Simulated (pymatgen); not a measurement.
# ZnCdSe₂: X-ray and neutron lines compared

ZnCdSe₂, trigonal, space group R3m (No. 160), with a = 4.225 Å and c = 20.751 Å (computed by DFT). The two patterns below are simulations from the same structure, for Co Kα₁ radiation (1.7890 Å) and neutrons of 1 Å (without magnetic scattering). The axis d doesn’t depend on the wavelength, so lines of the same planes stand at the same place.

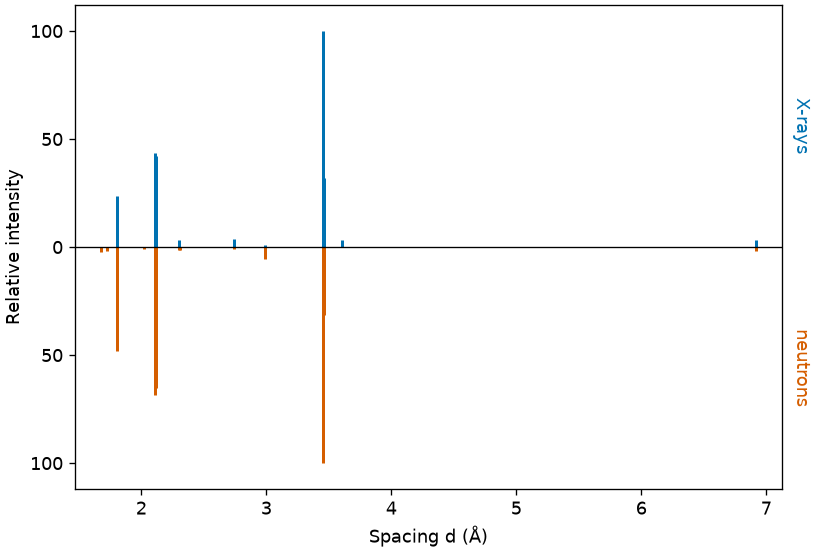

(012), at d = 3.451 Å, is the strongest line with both in the range shown. (110) goes from 44 % with X-rays to 69 % with neutrons. X-rays scatter from electrons, so Cd with 48 of them outweighs Zn with 30, and the atoms' scattering falls off towards small d. Neutrons scatter from nuclei, without such a fall-off, and with scattering lengths that have nothing to do with the number of electrons: 4.9 fm for Cd, 8.0 fm for Se and 5.7 fm for Zn. The X-ray pattern was computed with B factors of 1.0 to 1.6 Å², the neutron pattern with B factors of 0.8 to 1.1 Å². Both patterns are scaled to their strongest line in the range shown; lines under about 1 % are missing. Whether ZnCdSe₂ takes this structure at room conditions isn't tested here.

Run times and hardware (pymatgen, ZnCdSe2), all on 1 thread of Arm Neoverse V2, shared host:

| run | wall time |
| --- | --- |
| X-ray powder pattern | 1.3 s |
| neutron powder pattern | 1.3 s |
